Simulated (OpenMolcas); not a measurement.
**C3H8 (propane) at TPSS0/cc-pVDZ**

What is the vertical electron affinity of C3H8 (propane) at TPSS0/cc-pVDZ? 

The calculation is run with OpenMolcas 26.06.

**The experiment to reproduce.**

NIST CCCBDB quotes, for the gas: dipole moment 0.08 D.

The runs below are set against these values where they give the same quantity.

## (1) Starting point

The species is C3H8 (11 atoms), meant as a singlet with charge 0. SMILES: `CCC`. The shape is that of a PBE0-D4/def2-TZVP optimisation.

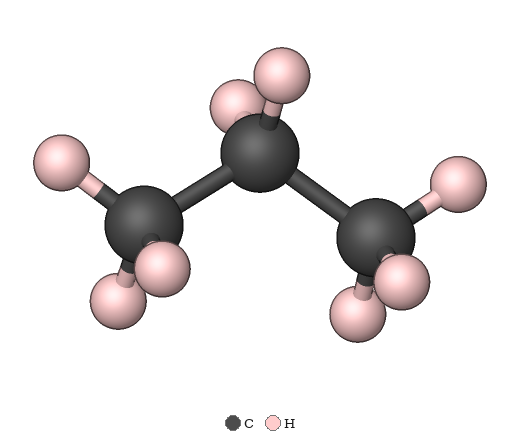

The structure, seen from a chosen angle (carbon dark grey, hydrogen pink).

## (2) A single-point energy at TPSS0/cc-pVDZ

The input, struct.xyz:

```xyz
11

C     -0.832500     0.724300    -0.658500
C     -0.124000     0.185100     0.572600
C      0.924300    -0.861400     0.234500
H     -1.340400    -0.077400    -1.202300
H     -0.122300     1.189000    -1.348600
H     -1.581700     1.475200    -0.396800
H      0.347000     1.012100     1.114700
H     -0.861000    -0.244700     1.259400
H      1.423000    -1.237800     1.130800
H      1.692700    -0.448800    -0.425700
H      0.475000    -1.715700    -0.280200
```

The input, job.inp:

```
&GATEWAY
BasLib=$CurrDir
Coord=struct.xyz
Basis=cc-pVDZ
Group=NoSym
&SEWARD
&SCF
KSDFT=HYB_MGGA_XC_TPSS0
PrOrbitals=0
```

The basis set cc-pVDZ is read from a file made from the Basis Set Exchange's data (not shown).

On the command line:

```console
$ export MOLCAS_MEM=1860
$ pymolcas job.inp > job.log
```

The program printed:

```text
--- Start Module: gateway ---
[...]
--- Stop Module: gateway /rc=_RC_ALL_IS_WELL_ ---
--- Start Module: seward ---
[...]
      Basis functions           82
--- Stop Module: seward /rc=_RC_ALL_IS_WELL_ ---
[...]
--- Start Module: scf ---
[...]
       Convergence after  10 Iterations
[...]
::    Total KS-DFT energy                            -119.1458782692
[...]
      Total spin, S                                     0.0000000000
[...]
      Total electronic charge=   26.000000
      Total            charge=   -0.000000
[...]
      Dipole Moment (debye):
      Origin of the operator (angstrom)=   -0.0080    0.0120    0.0371
                   X= -1.3398E-02               Y=  1.9918E-02               Z=  6.1424E-02           Total=  6.5948E-02
      Quadrupole Moment (debye*angstrom):
[...]
--- Stop Module: scf /rc=_RC_ALL_IS_WELL_ ---
[...]
```

Run time: 14 s. Hardware: 1 thread of Arm Neoverse V1, shared host; peak memory 0.46 GiB.

## (3) The doublet anion at the same level

struct.xyz is that of step 2.

The input, job.inp:

```
&GATEWAY
  BASLIB=$CurrDir
  COORD=struct.xyz
  BASIS=cc-pVDZ
  GROUP=NoSym

&SEWARD

&SCF
  UHF
  CHARGE=-1
  SPIN=2
  KSDFT=HYB_MGGA_XC_TPSS0
  PRORBITALS=0
```

The basis set cc-pVDZ is read from a file made from the Basis Set Exchange's data (not shown).

On the command line:

```console
$ export MOLCAS_MEM=1860
$ pymolcas job.inp > job.log
```

The program printed:

```text
--- Start Module: gateway ---
[...]
--- Stop Module: gateway /rc=_RC_ALL_IS_WELL_ ---
--- Start Module: seward ---
[...]
      Basis functions           82
--- Stop Module: seward /rc=_RC_ALL_IS_WELL_ ---
[...]
--- Start Module: scf ---
[...]
       Convergence after  16 Iterations
[...]
::    Total KS-DFT energy                            -119.0044822254
[...]
      Total spin, S                                     0.5005487306
[...]
      Total electronic charge=   27.000000
      Total            charge=   -1.000000
[...]
      Dipole Moment (debye):
      Origin of the operator (angstrom)=   -0.0080    0.0120    0.0371
                   X=  7.1470E-03               Y= -1.1504E-02               Z= -3.6286E-02           Total=  3.8731E-02
      Center of Charge (angstrom)
[...]
--- Stop Module: scf /rc=_RC_ALL_IS_WELL_ ---
[...]
```

Wall time 33 s (1 thread of Arm Neoverse V1, shared host); peak memory 0.46 GiB.

## (4) What came out

Level: TPSS0/cc-pVDZ.

```
                                         quantity          value
                       singlet C3H8: total energy  -119.14588 Eh
                      singlet C3H8: dipole moment         0.07 D
                        singlet C3H8: HOMO energy       -9.23 eV
                        singlet C3H8: LUMO energy        2.27 eV
                      singlet C3H8: HOMO–LUMO gap       11.50 eV
                      doublet anion: total energy  -119.00448 Eh
doublet anion: HOMO energy (highest over α and β)        5.35 eV
 doublet anion: LUMO energy (lowest over α and β)        7.04 eV
                              doublet anion: ⟨S²⟩          0.751
vertical electron affinity (to the doublet anion)      -3.848 eV
```

This program's gradients are faulty for this kind of reference, so any forces in the log (doublet anion) can't be trusted; the energy can. The anion lies 3.85 eV (371 kJ/mol) above the neutral: the electron isn't bound at this level, and such a value depends on the basis. Without diffuse functions anions come out too high. At TPSS0/cc-pVDZ: The measured dipole moment is 0.08 D (NIST CCCBDB); the computed value is 0.01 D (18 %) too low. Mulliken charges (doublet anion) run from -0.18 on H7 to +0.13 on C1. The HOMO (doublet anion) lies at positive energy, 5.35 eV; only total energies tell whether the electron is bound.
